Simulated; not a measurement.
# Single-point calculation of PbF$_{2}$

The run: single-point calculation of PbF$_{2}$. Method and program: UKS PBE-D4/def2-TZVP.

The geometry comes from this level: PBE0-D4/def2-TZVP.

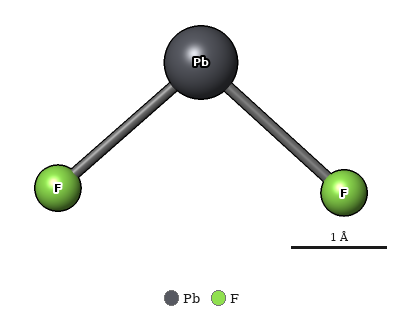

**Figure 1.** The structure as given in the input (ball-and-stick view, seen on its broad side). Sticks mark near contacts. Bond lengths as drawn: F–Pb 2.04 Å.

Key numbers

- outcome: converged
- total energy: −10682.7208 eV
- mean-field energy: −10682.6781 eV
- dispersion energy: −0.0427 eV
- SCF solution under orbital rotations: stable
- HOMO: −7.57 eV
- LUMO: −3.44 eV
- hardware: 4 threads of Arm Neoverse V1, 23 GiB of memory available, shared host
- wall time: 0.95 s (CPU time 3.3 s)
- peak memory: 0.27 GiB

Input file
```yaml
crystal:
  periodic: [false, false, false]
  atoms:
    - {symbol: Pb, position_ang: [0.827049, -0.244668, 0.279264]}
    - {symbol: F, position_ang: [-0.845950, 0.307311, 1.303194]}
    - {symbol: F, position_ang: [0.018901, -0.062643, -1.582448]}
basis:
  gaussian: {orbitals: def2-TZVP, initial_orbitals: start.molden}
magnetization: {spin_polarized: true, initial_magnetization: 0}
hamiltonian: {xc: pbe, dispersion: d4}
scf: {omitted_lower_state_checks: [starts]}
output: {orbitals: {seedname: orbitals}}
```

Launch command:
```bash
dft run in.yaml --threads 4 --pin off --events-out ev --progress --plain --max-ram 3916MiB
```

The program's output
```
Functional definition: PBE
  name "PBE"
  cite "Perdew, Burke & Ernzerhof, Phys. Rev. Lett. 77, 3865 (1996) doi:10.1103/PhysRevLett.77.3865"
  parent pbe
  parameter kappa = 0.804
  parameter beta = 0.06672455060314922
  exchange = pbe_x(kappa = kappa, mu = beta*pi^2/3)
  correlation = pbe_c(beta = beta)
these checks for a lower state are left out or cut short: starts
694 factors; their error is unknown
mean field evaluation 1: about -10682.5586 eV, gradient 6.4e0 eV
mean field evaluation 2: about -10682.6769 eV, gradient 1.4e-1 eV
mean field evaluation 4: about -10682.6781 eV, gradient 4.8e-4 eV
mean field evaluation 8: about -10682.6781 eV, gradient 1.9e-5 eV
mean field -10682.67805839 eV, -392.5811776664 hartree, gradient 1.9e-5 eV, S^2 0.000000; 0 other end points of the search recorded, 0 dependent functions left out
reference -10682.67810072 eV, -392.5811792220 hartree; 20, 20 occupied and 92, 92 virtual orbitals, 694 factors
Total energy: -10682.72077025 eV, -392.5827472986 hartree
Checks for a lower state left out: starts
```

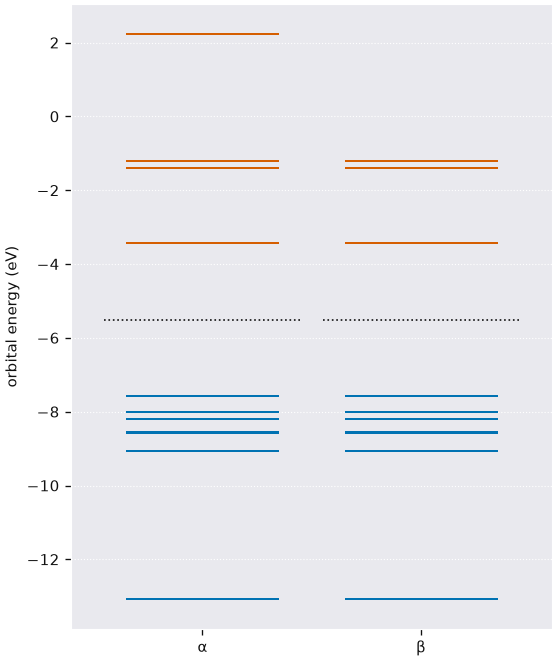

**Figure 2.** Orbital energies near the frontier for α and β spins; the dotted line parts filled from empty levels, and levels within 0.02 eV of each other stand side by side. α: highest filled −7.57 eV, lowest empty −3.44 eV, 4.13 eV apart; β: highest filled −7.57 eV, lowest empty −3.44 eV, 4.13 eV apart.
